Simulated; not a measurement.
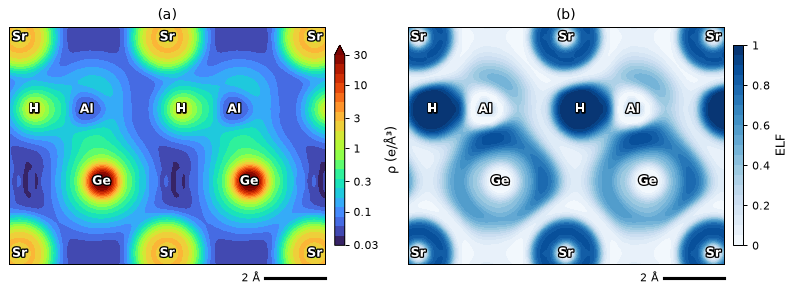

The picture shows: SrAlGeH. (a) valence pseudo-density; (b) ELF on the (110) plane of the conventional cell.

Space group P3m1; a structure from a database of computed crystals, not necessarily the ambient phase; changed on purpose from its base cell (in-plane strain -0.02, out-of-plane length and atoms relaxed by PAW); computed pressure about 2 GPa in this cell.

All numbers below come from DFT, PBEsol, PAW with the program's default frozen-core files, scalar-relativistic; relaxation of cell and atoms.

Core electrons are frozen (PAW), and the valence fields are smoothed inside the atomic spheres.

**Interpret the plot.**

- The section cuts through Sr, Al, Ge and H sites.
- Al–H (1.75 Å): the density is about 0.34 e/Å³ at the midpoint; the ELF climbs to about 1 towards the hydrogen.
- Sr–H (2.44 Å): ρ is about 0.23 e/Å³ halfway; the ELF climbs to about 1 towards the hydrogen; a hydride-like H with a filled shell, bound largely ionically.
- Al–Ge (2.45 Å): ρ at the midpoint is about 0.43 e/Å³; the ELF peaks at about 0.90 between the atoms.
- Sr–Ge (3.22 Å): the density is about 0.13 e/Å³ at the midpoint; the ELF peaks at about 0.60 in the valence shell of Ge, 1.2 Å from its nucleus, and drops to about 0.10 between the two atoms.
- Sr–Ge (3.64 Å): the density is about 0.09 e/Å³ at the midpoint, with its minimum of 0.08 e/Å³ about 1.6 Å from Sr; the ELF peaks at about 0.60 in the valence shell of Ge, 1.3 Å from its nucleus, and drops to about 0.05 between the two atoms; no localised pair shows between them.
- Between the atoms the lowest density in this plane is 0.03 e/Å³.
- The features right at Sr lie inside the PAW spheres, where the map follows smoothed inner orbitals and isn't to be read closely.

The PBEsol relaxation behind this (4 atoms in its input) needed 8.1 s of wall time on one thread of Intel Xeon 6975P-C (Granite Rapids), with a peak memory of 0.43 GiB. The command was `dft run input.yaml --threads 1 --pin off --max-ram 3072MiB --backend cpu --events-out ev --progress --plain --runs-dir out`. The host was shared, and the program was a development build.
